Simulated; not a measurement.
# HfH₂ (singlet): trial inputs and their diagnosis at distance Hf1–H2 = 2.644 Å

1 input is run for HfH₂ (singlet) as typed; the log has to tell whether the result can be used and what must change.

Computed with an electronic-structure code, Gaussian basis. Level: the settings change from run to run.

40 further runs of the same task are left out: 22 for a known fault of the program, 15 that didn't finish, 3 set aside as unsound or not needed.

### 1 What is computed

The geometry derives from a PBE0/def2-TZVP stationary point (not a proven minimum). One bond is set to the value named and the two fragments are kept rigid. No spin-orbit coupling is included. Elements past krypton take def2 core potentials.

3 atoms, charge 0, spin multiplicity 1.

Atoms are counted from 1 here; the program's logs count them from 0.

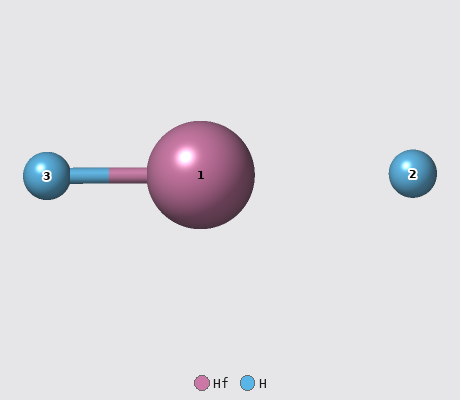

The structure; hafnium pink, hydrogen blue; atoms are numbered from 1 in the order of the file.

### 2 Try 1

Contents of in.yaml:

```yaml
crystal:
  periodic: [false, false, false]
  atoms:
    - {symbol: Hf, position_ang: [0.000000, 0.000000, 0.244067]}
    - {symbol: H, position_ang: [0.000000, 0.000000, -2.399933]}
    - {symbol: H, position_ang: [0.000000, 0.000000, 2.155867]}
basis:
  gaussian: {orbitals: def2-SVP, fitting: {mean_field: def2-universal-jkfit}}
correlation: {active_space: {ras: {orbitals: [7, 0, 35], electrons: 11, max_holes: 2, max_particles: 2}, fixed_orbitals: true}}
```

Launch:

```console
$ dft run in.yaml --threads 1 --pin off --events-out ev --progress --plain --max-ram 2393MiB
```

The log of the run:

```text
Functional definition: HF
  name "HF"
  cite "Fock, Z. Phys. 61, 126 (1930) doi:10.1007/BF01340294"
  parent pbe
  exchange = exact_x
  correlation = 0
263 factors; integrals over basis functions are off by at most 5.1e-1 eV
mean field evaluation 1: about -1315.8629 eV, gradient 1.9e1 eV
mean field evaluation 2: about -1318.0368 eV, gradient 6.7e0 eV
mean field evaluation 4: about -1318.2859 eV, gradient 6.5e-1 eV
mean field evaluation 8: about -1308.3360 eV, gradient 2.6e1 eV
mean field evaluation 16: about -1315.1781 eV, gradient 7.5e0 eV
mean field evaluation 32: about -1317.9012 eV, gradient 8.7e0 eV
mean field -1318.29331896 eV, -48.4463859006 hartree, gradient 2.1e-6 eV, S^2 0.000000; 6 other end points of the search recorded, 0 dependent functions left out
reference -1318.29331896 eV, -48.4463859006 hartree; 7, 7 occupied and 35, 35 virtual orbitals, 263 factors
Error: 11 electrons in 42 orbitals form no window around the highest filled level of the reference
```

Wall time 0.15 s (1 thread of AMD EPYC 9R45, shared host).

**Diagnosis.** The run stopped with an error. The electron count of the restricted space is wrong. Fix: count the correlated electrons again.

### 3 How the runs ended

```csv
try,level,ended,cause,time
1,CISD/def2-SVP,stopped by an error,the electron count of the restricted space is wrong,0.15 s
```

1 stopped by an error.
